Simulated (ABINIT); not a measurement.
**Quasiparticle gap of CsH (Fm-3m) in ABINIT**

How does a plane-wave GW calculation on CsH (Fm-3m) run from the first input to the gap?

Method: PBEsol and many-body steps on it, plane waves, in ABINIT 10.8.3.

The database entry behind the starting cell differs from later determinations by our own check (0.1 to 0.3 % short, probably kX units), so it need not match the best structure at ambient conditions.

### 1. The starting structure

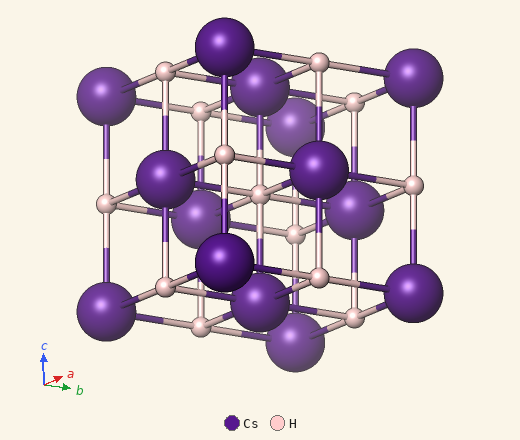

The cell as given, from a free direction (caesium purple, hydrogen pink). This picture shows the conventional cell, with its axes. Some periodic images of atoms are drawn too.

The cell and positions come from the Crystallography Open Database and are kept as given unless a step says otherwise.

### 2. Ground state

This step: ABINIT 10.8.3; DFT, PBEsol with spin-orbit coupling, plane waves, norm-conserving pseudopotentials.

The ground-state density comes first.

File run.abi:

```
acell 3*1.0 Angstrom
rprim 
  -0.000000000000 3.188000000000 3.188000000000
  3.188000000000 -0.000000000000 3.188000000000
  3.188000000000 3.188000000000 -0.000000000000
ntypat 2
znucl 55 1
natom 2
typat 1 2
xred 
  0.000000000000 0.000000000000 0.000000000000
  0.500000000000 0.500000000000 0.500000000000
pp_dirpath "pseudos"
pseudos "Cs.upf, H.upf"
ecut 32
nspinor 2
ngkpt 4 4 4
nshiftk 1
shiftk 0 0 0
kptopt 1
chksymbreak 0
nband 20
occopt 1
tolvrs 1e-10
nstep 60
prtwf 0
optforces 0
optstress 0
indata_prefix "in"
outdata_prefix "out"
tmpdata_prefix "tmp"
```

Command:

```bash
OMP_NUM_THREADS=1 mpirun -n 4 abinit run.abi > log
```

Numbers of over 12 decimals in the logs are rounded to 6 here.

The log of the run:

```text
.Version 10.8.3 of ABINIT. v10.8.2 released Aug 2026.

 Symmetries : space group Fm -3 m (#225); Bravais cF (face-center cubic)
================================================================================
 Values of the parameters that define the memory need of the present run
     intxc =       0    ionmov =       0      iscf =       7    lmnmax =      24
     lnmax =      24     mgfft =      45  mpssoang =       7    mqgrid =    3001
     natom =       2  nloc_mem =       1    nspden =       1   nspinor =       2
    nsppol =       1      nsym =      48    n1xccc =    2501    ntypat =       2
    occopt =       1   xclevel =       2
-    mband =          20        mffmem =           1         mkmem =           2
       mpw =        3828          nfft =       91125          nkpt =           8
================================================================================
  Rough estimation (10% accuracy) of disk space for files :
================================================================================

--------------------------------------------------------------------------------
------------- Echo of variables that govern the present computation ------------
--------------------------------------------------------------------------------
 -outvars: echo values of preprocessed input variables --------
            acell      1.8897261259E+00  1.8897261259E+00  1.8897261259E+00 Bohr

      chksymbreak           0
             ecut      3.20000000E+01 Hartree
-          fftalg         312

              ixc     -116133
              kpt      0.00000000E+00  0.00000000E+00  0.00000000E+00
                       2.50000000E-01  0.00000000E+00  0.00000000E+00
                       5.00000000E-01  0.00000000E+00  0.00000000E+00
                       2.50000000E-01  2.50000000E-01  0.00000000E+00
                       5.00000000E-01  2.50000000E-01  0.00000000E+00
                      -2.50000000E-01  2.50000000E-01  0.00000000E+00
                       5.00000000E-01  5.00000000E-01  0.00000000E+00
                      -2.50000000E-01  5.00000000E-01  2.50000000E-01
         kptrlatt        4    0    0      0    4    0      0    0    4
          kptrlen      3.40794180E+01
P           mkmem           2
            natom           2
            nband          20
            ngfft          45      45      45
             nkpt           8
          nspinor           2
            nstep          60
             nsym          48
           ntypat           2
              occ      1.000000  1.000000  1.000000  1.000000  1.000000  1.000000
                       1.000000  1.000000  1.000000  1.000000  0.000000  0.000000
                       0.000000  0.000000  0.000000  0.000000  0.000000  0.000000
                       0.000000  0.000000
        optforces           0
        optstress           0
            prtwf           0
            rprim     -0.0000000000E+00  3.1880000000E+00  3.1880000000E+00
                       3.1880000000E+00 -0.0000000000E+00  3.1880000000E+00
                       3.1880000000E+00  3.1880000000E+00 -0.0000000000E+00
          spgroup         225

           tolvrs      1.00000000E-10

             xred      0.0000000000E+00  0.0000000000E+00  0.0000000000E+00
                       5.0000000000E-01  5.0000000000E-01  5.0000000000E-01
            znucl       55.00000    1.00000

================================================================================

 chkinp: Checking input parameters for consistency.

================================================================================
== DATASET  1 ==================================================================
-   mpi_nproc: 4, omp_nthreads: 1 (-1 if OMP is not activated)

--- !DatasetInfo
iteration_state: {dtset: 1, }
dimensions: {natom: 2, nkpt: 8, mband: 20, nsppol: 1, nspinor: 2, nspden: 1, mpw: 3828, }
cutoff_energies: {ecut:  32.0, pawecutdg:  -1.0, }
electrons: {nelect:   1.00000000E+01, charge:   0.00000000E+00, occopt:   1.00000000E+00, tsmear:   1.00000000E-02, }

 Real(R)+Recip(G) space primitive vectors, cartesian coordinates (Bohr,Bohr^-1):
 R(1)=  0.0000000  6.0244469  6.0244469  G(1)= -0.0829952  0.0829952  0.0829952
 R(2)=  6.0244469  0.0000000  6.0244469  G(2)=  0.0829952 -0.0829952  0.0829952
 R(3)=  6.0244469  6.0244469  0.0000000  G(3)=  0.0829952  0.0829952 -0.0829952
 Unit cell volume ucvol=  4.3730207E+02 bohr^3
 Angles (23,13,12)=  6.00000000E+01  6.00000000E+01  6.00000000E+01 degrees

 getcut: wavevector=  0.0000  0.0000  0.0000  ngfft=  45  45  45
         ecut(hartree)=     32.000   => boxcut(ratio)=   2.02806

--- Pseudopotential description ------------------------------------------------
- Cs Generated using ONCVPSP code by D. R. Hamann
- 55.00000   9.00000  180509                  znucl, zion, pspdat
12 -116133 3 -1 2384                          pspcod,pspxc,lmax,lloc,mmax
     nproj     2     4     4     2
     spin-orbit psp
        nprojso     4     4     4
  pspatm : epsatm=   22.12317220
         --- l  ekb(1:nproj) -->
[...]
1    6.294918    0.798812    0.024117    0.000128
             2    3.781903    0.916274    0.004041    0.000060
[...]
spin-orbit 1   -0.607116    0.409880    0.111045   -0.002249
  spin-orbit 2    0.151129   -0.067943    0.022411   -0.001632
  spin-orbit 3    0.009571    0.004890   -0.000260   -0.000079
 pspatm: atomic psp has been read  and splines computed

- H Generated using ONCVPSP code by D. R. Hamann
-  1.00000   1.00000  180509                  znucl, zion, pspdat
12 -116133 1 -1 1180                          pspcod,pspxc,lmax,lloc,mmax
     nproj     2     2     0     0
     spin-orbit psp
        nprojso     2     0     0
  pspatm : epsatm=    0.35588979
         --- l  ekb(1:nproj) -->
[...]
1   -0.494138   -0.000000
  spin-orbit 1    0.000425   -0.000168
 pspatm: atomic psp has been read  and splines computed

   2.24790620E+02                                ecore*ucvol(ha*bohr**3)
--------------------------------------------------------------------------------

_setup2: Arith. and geom. avg. npw (full set) are    3782.141    3782.095

================================================================================

--- !BeginCycle
iteration_state: {dtset: 1, }
solver: {iscf: 7, nstep: 60, nline: 4, wfoptalg: 0, }
tolerances: {tolvrs: 1.00E-10, }

     iter   Etot(hartree)      deltaE(h)  residm     vres2
 ETOT  1  -23.941185815420    -2.394E+01 1.542E-02 2.419E+02
 ETOT  2  -23.973915410654    -3.273E-02 7.123E-04 2.861E+00
 ETOT  3  -23.974213987529    -2.986E-04 5.755E-04 3.248E-01
 ETOT  4  -23.974230364123    -1.638E-05 2.356E-04 9.823E-03
 ETOT  5  -23.974230730185    -3.661E-07 3.177E-04 5.130E-04
 ETOT  6  -23.974230745961    -1.578E-08 3.406E-04 4.297E-05
 ETOT  7  -23.974230748030    -2.068E-09 3.249E-04 8.969E-08
 ETOT  8  -23.974230748064    -3.408E-11 2.894E-04 4.091E-09
 ETOT  9  -23.974230748066    -2.245E-12 1.906E-04 3.843E-10
 ETOT 10  -23.974230748067    -4.192E-13 1.514E-04 7.477E-12

 At SCF step   10       vres2   =  7.48E-12 < tolvrs=  1.00E-10 =>converged.

--- !ResultsGS
iteration_state: {dtset: 1, }
comment   : Summary of ground state results
lattice_vectors:
- [ -0.0000000,   6.0244469,   6.0244469, ]
- [  6.0244469,  -0.0000000,   6.0244469, ]
- [  6.0244469,   6.0244469,  -0.0000000, ]
lattice_lengths: [   8.51985,    8.51985,    8.51985, ]
lattice_angles: [ 60.000,  60.000,  60.000, ] # degrees, (23, 13, 12)
lattice_volume:   4.3730207E+02
convergence: {deltae: -4.192E-13, res2:  7.477E-12, residm:  1.514E-04, diffor:  0.000E+00, }
etotal    :  -2.39742307E+01
entropy   :   0.00000000E+00
fermie    :   6.87239560E-02
cartesian_stress_tensor: null
pressure_GPa: null
xred      :
- [  0.0000E+00,   0.0000E+00,   0.0000E+00, Cs]
- [  5.0000E-01,   5.0000E-01,   5.0000E-01,  H]
cartesian_forces: null
force_length_stats: {min: null, max: null, mean: null, }

 Integrated electronic density in atomic spheres:
 ------------------------------------------------
 Atom  Sphere_radius  Integrated_density
    1        2.00000          4.47007717
    2        2.00000          1.10400311
================================================================================

 ----iterations are completed or convergence reached----

 Mean square residual over all n,k,spin=   23.272E-07; max=  15.143E-05
 reduced coordinates (array xred) for    2 atoms
       0.000000000000      0.000000000000      0.000000000000
       0.500000000000      0.500000000000      0.500000000000
 rms dE/dt=  0.0000E+00; max dE/dt=  0.0000E+00; dE/dt below (all hartree)
    1       0.000000000000      0.000000000000      0.000000000000
    2       0.000000000000      0.000000000000      0.000000000000

 cartesian coordinates (angstrom) at end:
    1      0.000000     0.000000     0.000000
    2      3.188000     3.188000     3.188000
 length scales=  1.889726125908  1.889726125908  1.889726125908 bohr
              =  1.000000000000  1.000000000000  1.000000000000 angstroms
 prteigrs : about to open file out_EIG
 Fermi (or HOMO) energy (hartree) =   0.06872   Average Vxc (hartree)=  -0.27347
 Eigenvalues (hartree) for nkpt=   8  k points:
 kpt#   1, nband= 20, wtk=  0.01563, kpt=  0.0000  0.0000  0.0000 (reduced coord)
  -0.71859   -0.71859   -0.26468   -0.26468   -0.20154   -0.20154   -0.20154   -0.20154
   0.00336    0.00336    0.25681    0.25681    0.25681    0.25681    0.25904    0.25904
   0.28224    0.28224    0.32293    0.32293
 prteigrs : prtvol=0 or 1, do not print more k-points.

--- !EnergyTerms
iteration_state     : {dtset: 1, }
comment             : Components of total free energy in Hartree
kinetic             :  5.67449686718429E+00
hartree             :  3.20440364081793E+00
xc                  : -7.18629722914613E+00
Ewald energy        : -1.64153609977453E+01
psp_core            :  5.14039685312713E-01
local_psp           : -1.30156676813157E+01
non_local_psp       :  3.25015496682550E+00
total_energy        : -2.39742307480667E+01
total_energy_eV     : -6.52372052835918E+02
band_energy         : -2.75557609143748E+00

== END DATASET(S) ==============================================================
================================================================================

 -outvars: echo values of variables after computation  --------
           etotal     -2.3974230748E+01
            nband          20
             nkpt           8
          spgroup         225
 [... the other variables as echoed above ...]

 Calculation completed.
```

Wall time 16 s (4 MPI ranks of Arm Neoverse V2, shared host); peak memory 0.33 GiB; 64 s of CPU time.

Numbers from this step:

```yaml
total_energy: -652.3721 eV
gap: 2.143 eV
k_of_the_valence_top: 0.5, 0, 0
k_of_the_conduction_bottom: 0.5, 0, 0
least_direct_gap: 2.143 eV
```

The gap is direct, at (0.500, 0.000, 0.000).

### 3. Bands along the symmetry lines

The cheap functional maps the bands first; the places of the edges decide which points the dearer methods must see.

File run.abi:

```
acell 3*1.0 Angstrom
rprim 
  -0.000000000000 3.188000000000 3.188000000000
  3.188000000000 -0.000000000000 3.188000000000
  3.188000000000 3.188000000000 -0.000000000000
ntypat 2
znucl 55 1
natom 2
typat 1 2
xred 
  0.000000000000 0.000000000000 0.000000000000
  0.500000000000 0.500000000000 0.500000000000
pp_dirpath "pseudos"
pseudos "Cs.upf, H.upf"
ecut 32
nspinor 2
iscf -2
irdden 1
kptopt 0
nkpt 26
kpt 
  0.00000000 0.00000000 0.00000000
  0.12500000 0.00000000 0.12500000
  0.25000000 0.00000000 0.25000000
  0.37500000 0.00000000 0.37500000
  0.50000000 0.00000000 0.50000000
  0.53125000 0.06250000 0.53125000
  0.56250000 0.12500000 0.56250000
  0.59375000 0.18750000 0.59375000
  0.62500000 0.25000000 0.62500000
  0.37500000 0.37500000 0.75000000
  0.28125000 0.28125000 0.56250000
  0.18750000 0.18750000 0.37500000
  0.09375000 0.09375000 0.18750000
  0.00000000 0.00000000 0.00000000
  0.12500000 0.12500000 0.12500000
  0.25000000 0.25000000 0.25000000
  0.37500000 0.37500000 0.37500000
  0.50000000 0.50000000 0.50000000
  0.50000000 0.43750000 0.56250000
  0.50000000 0.37500000 0.62500000
  0.50000000 0.31250000 0.68750000
  0.50000000 0.25000000 0.75000000
  0.50000000 0.18750000 0.68750000
  0.50000000 0.12500000 0.62500000
  0.50000000 0.06250000 0.56250000
  0.50000000 0.00000000 0.50000000
istwfk *1
nband 26
nbdbuf 6
tolwfr 1e-08
nstep 40
prtwf 0
prtvol 0
indata_prefix "in"
outdata_prefix "out"
tmpdata_prefix "tmp"
```

The log of the run:

```text
.Version 10.8.3 of ABINIT. v10.8.2 released Aug 2026.

 Symmetries : space group Fm -3 m (#225); Bravais cF (face-center cubic)
[... echo of the input left out ...]
== DATASET  1 ==================================================================
-   mpi_nproc: 4, omp_nthreads: 1 (-1 if OMP is not activated)

--- !DatasetInfo
iteration_state: {dtset: 1, }
dimensions: {natom: 2, nkpt: 26, mband: 26, nsppol: 1, nspinor: 2, nspden: 1, mpw: 3828, }
cutoff_energies: {ecut:  32.0, pawecutdg:  -1.0, }
electrons: {nelect:   1.00000000E+01, charge:   0.00000000E+00, occopt:   1.00000000E+00, tsmear:   1.00000000E-02, }

 Real(R)+Recip(G) space primitive vectors, cartesian coordinates (Bohr,Bohr^-1):
 R(1)=  0.0000000  6.0244469  6.0244469  G(1)= -0.0829952  0.0829952  0.0829952
 R(2)=  6.0244469  0.0000000  6.0244469  G(2)=  0.0829952 -0.0829952  0.0829952
 R(3)=  6.0244469  6.0244469  0.0000000  G(3)=  0.0829952  0.0829952 -0.0829952
 Unit cell volume ucvol=  4.3730207E+02 bohr^3
 Angles (23,13,12)=  6.00000000E+01  6.00000000E+01  6.00000000E+01 degrees

 getcut: wavevector=  0.0000  0.0000  0.0000  ngfft=  45  45  45
         ecut(hartree)=     32.000   => boxcut(ratio)=   2.02806

--- Pseudopotential description ------------------------------------------------
- Cs Generated using ONCVPSP code by D. R. Hamann
- 55.00000   9.00000  180509                  znucl, zion, pspdat
12 -116133 3 -1 2384                          pspcod,pspxc,lmax,lloc,mmax
     nproj     2     4     4     2
     spin-orbit psp
        nprojso     4     4     4
  pspatm : epsatm=   22.12317220
         --- l  ekb(1:nproj) -->
             0    0.766533    6.213386
             1    6.294918    0.798812    0.024117    0.000128
             2    3.781903    0.916274    0.004041    0.000060
             3   -9.231504   -2.458610
  spin-orbit 1   -0.607116    0.409880    0.111045   -0.002249
  spin-orbit 2    0.151129   -0.067943    0.022411   -0.001632
  spin-orbit 3    0.009571    0.004890   -0.000260   -0.000079
 pspatm: atomic psp has been read  and splines computed

- H Generated using ONCVPSP code by D. R. Hamann
-  1.00000   1.00000  180509                  znucl, zion, pspdat
12 -116133 1 -1 1180                          pspcod,pspxc,lmax,lloc,mmax
     nproj     2     2     0     0
     spin-orbit psp
        nprojso     2     0     0
  pspatm : epsatm=    0.35588979
         --- l  ekb(1:nproj) -->
             0   -1.674936   -0.523615
[...]
spin-orbit 1    0.000425   -0.000168
 pspatm: atomic psp has been read  and splines computed

--------------------------------------------------------------------------------

================================================================================
 prteigrs : about to open file out_EIG
 Non-SCF case, kpt    1 (  0.00000  0.00000  0.00000), residuals and eigenvalues=
[...]
4.0435E-01  4.0514E-01
 Non-SCF case, kpt    2 (  0.12500  0.00000  0.12500), residuals and eigenvalues=
[...]
3.69E-06  5.32E-06
[...]
Non-SCF case, kpt    3 (  0.25000  0.00000  0.25000), residuals and eigenvalues=
[...]
Non-SCF case, kpt   25 (  0.50000  0.06250  0.56250), residuals and eigenvalues=
[...]
Non-SCF case, kpt   26 (  0.50000  0.00000  0.50000), residuals and eigenvalues=
[...]
2.6909E-01  2.6909E-01  3.5875E-01  3.5875E-01  3.6131E-01  3.6131E-01
  3.6697E-01  3.6697E-01  3.7622E-01  3.7622E-01  3.9303E-01  3.9303E-01
[...]
--- !ResultsGS
iteration_state: {dtset: 1, }
comment   : Summary of ground state results
lattice_vectors:
- [ -0.0000000,   6.0244469,   6.0244469, ]
- [  6.0244469,  -0.0000000,   6.0244469, ]
- [  6.0244469,   6.0244469,  -0.0000000, ]
lattice_lengths: [   8.51985,    8.51985,    8.51985, ]
lattice_angles: [ 60.000,  60.000,  60.000, ] # degrees, (23, 13, 12)
lattice_volume:   4.3730207E+02
convergence: {deltae:  0.000E+00, res2:  0.000E+00, residm:  9.975E-09, diffor:  0.000E+00, }
etotal    :  -2.39742307E+01
entropy   :   0.00000000E+00
fermie    :   6.87239560E-02
cartesian_stress_tensor: null
pressure_GPa: null
xred      :
- [  0.0000E+00,   0.0000E+00,   0.0000E+00, Cs]
- [  5.0000E-01,   5.0000E-01,   5.0000E-01,  H]
cartesian_forces: null
force_length_stats: {min: null, max: null, mean: null, }

 Integrated electronic density in atomic spheres:
 ------------------------------------------------
 Atom  Sphere_radius  Integrated_density
[...]
================================================================================

 ----iterations are completed or convergence reached----

 Mean square residual over all n,k,spin=   68.243E-10; max=  99.747E-10
 reduced coordinates (array xred) for    2 atoms
       0.000000000000      0.000000000000      0.000000000000
       0.500000000000      0.500000000000      0.500000000000

 cartesian coordinates (angstrom) at end:
    1      0.000000     0.000000     0.000000
    2      3.188000     3.188000     3.188000
 length scales=  1.889726125908  1.889726125908  1.889726125908 bohr
              =  1.000000000000  1.000000000000  1.000000000000 angstroms
 prteigrs : about to open file out_EIG
 Eigenvalues (hartree) for nkpt=  26  k points:
 kpt#   1, nband= 26, wtk=  1.00000, kpt=  0.0000  0.0000  0.0000 (reduced coord)
[...]
kpt#   2, nband= 26, wtk=  1.00000, kpt=  0.1250  0.0000  0.1250 (reduced coord)
[...]
kpt#   3, nband= 26, wtk=  1.00000, kpt=  0.2500  0.0000  0.2500 (reduced coord)
[...]
kpt#  25, nband= 26, wtk=  1.00000, kpt=  0.5000  0.0625  0.5625 (reduced coord)
[...]
0.40552    0.40552
 kpt#  26, nband= 26, wtk=  1.00000, kpt=  0.5000  0.0000  0.5000 (reduced coord)
[...]
0.02544    0.02544    0.18099    0.18099    0.26909    0.26909    0.35875    0.35875
   0.36131    0.36131    0.36697    0.36697    0.37622    0.37622    0.39303    0.39303
   0.39603    0.39603

== END DATASET(S) ==============================================================
================================================================================

 -outvars: echo values of variables after computation  --------
            nband          26
             nkpt          26
          spgroup         225
 [... the other variables as echoed above ...]

 Calculation completed.
```

Run time: 43 s. Hardware: 4 MPI ranks; peak memory 0.35 GiB.

Numbers from this step:

```
gap                        : 2.143 eV
k of the valence top       : 0.5, 0.5, 0.5
k of the conduction bottom : 0.5, 0.5, 0.5
least direct gap           : 2.143 eV
```

The gap is 2.143 eV, as in the run before at this level.

The electronic bands at the labelled points (eV, zero at the top of the highest filled band; v1 is the highest filled band, c1 the lowest empty one):

| point | v4 | v3 | v2 | v1 | c1 | c2 | c3 | c4 |
| --- | --- | --- | --- | --- | --- | --- | --- | --- |
| Γ | -7.35 | -7.35 | -1.78 | -1.78 | 5.12 | 5.12 | 5.12 | 5.12 |
| X | -7.66 | -7.66 | -1.18 | -1.18 | 3.06 | 3.06 | 5.45 | 5.45 |
| U | -7.70 | -7.70 | -0.78 | -0.78 | 3.34 | 3.34 | 4.72 | 4.72 |
| jump to K | -7.70 | -7.70 | -0.78 | -0.78 | 3.34 | 3.34 | 4.72 | 4.72 |
| Γ | -7.35 | -7.35 | -1.78 | -1.78 | 5.12 | 5.12 | 5.12 | 5.12 |
| L | -7.46 | -7.46 | 0.00 | 0.00 | 2.14 | 2.14 | 4.65 | 4.65 |
| W | -7.78 | -7.78 | -0.74 | -0.74 | 4.01 | 4.01 | 4.14 | 4.14 |
| X | -7.66 | -7.66 | -1.18 | -1.18 | 3.06 | 3.06 | 5.45 | 5.45 |

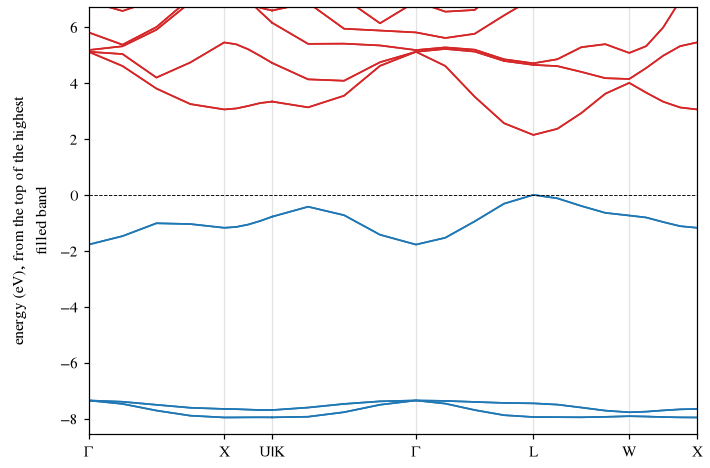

Electronic bands along the path; lines of filled and empty bands in two colours.

(Continued in part 2 of 2.)

[Paths, hosts, dates, memory and timing lines, banners, echoed tables and standing remarks are left out of the program output.]

[Logs are printed without paths, hosts, clocks, repeated set-up lines and the standing remarks that a program may print on its own settings, such as how far it seeks lower states.]

[Runs of the session that timed out or met a known fault of the program may be left out.]

[Hosts, paths, dates, database ids (printed as entryN), source tags and the programs' standing remarks are cut or masked in the printed files.]

[G0W0 gaps are taken among the corrected bands and points alone; a level outside them can change the order at an edge.]

[Where the unnamed code stands beside ABINIT at settings called matched, ABINIT's density can come from a denser mesh and the files from another edition; pairs whose starting gaps differed by over 0.03 eV were left out, so agreement reads better than it is.]
